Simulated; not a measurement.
# Photoemission and inverse photoemission of KB₃H₈

KB₃H₈ (space group Cmcm, No. 63); a = 7.426 Å, b = 8.081 Å and c = 8.196 Å. Computed with PBE (a plane-wave cutoff of 420 eV and 6 × 6 × 4 k-points); the density of states was taken on 10 × 10 × 6 k-points. Each shell's density of states is weighted with its atomic cross section and broadened (Gaussian of 0.6 eV, Lorentzian of 0.1 eV). The inverse spectrum is the broadened density of empty states without matrix elements.

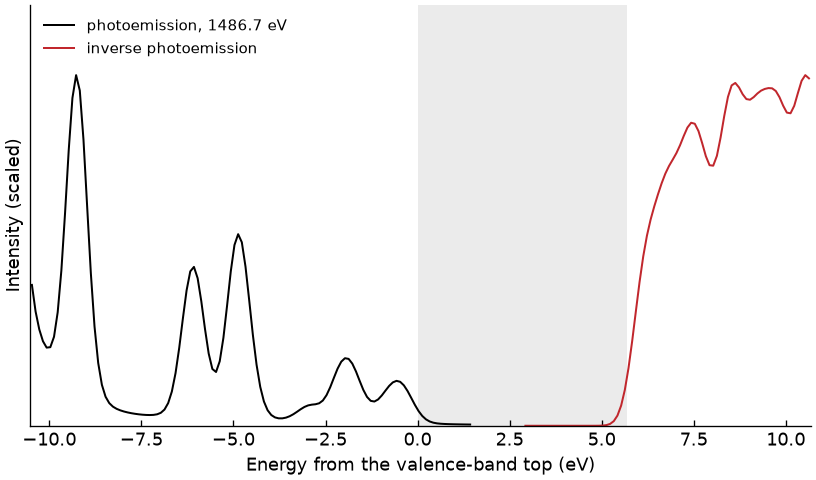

The levels leave a gap of 5.7 eV (shaded). Read at a tenth of each curve's maximum in the plot, the two spectra stand 5.9 eV apart: the photoemission edge lies 0.3 eV below the highest filled state. By the density of states the highest filled states are a mix of B 2p (54 %) and H 1s (44 %). Weighted with their cross sections, the filled states in the plot are mainly B 2s (85 %).

PBE as a rule gives too small a gap.

The run (SCF, bands and DOS, PBE, KB3H8, 24 atoms, k-mesh 6×6×4, cutoff 420 eV, dense mesh 10×10×6) took 87 s on 2 threads of Arm Neoverse V1, shared host.
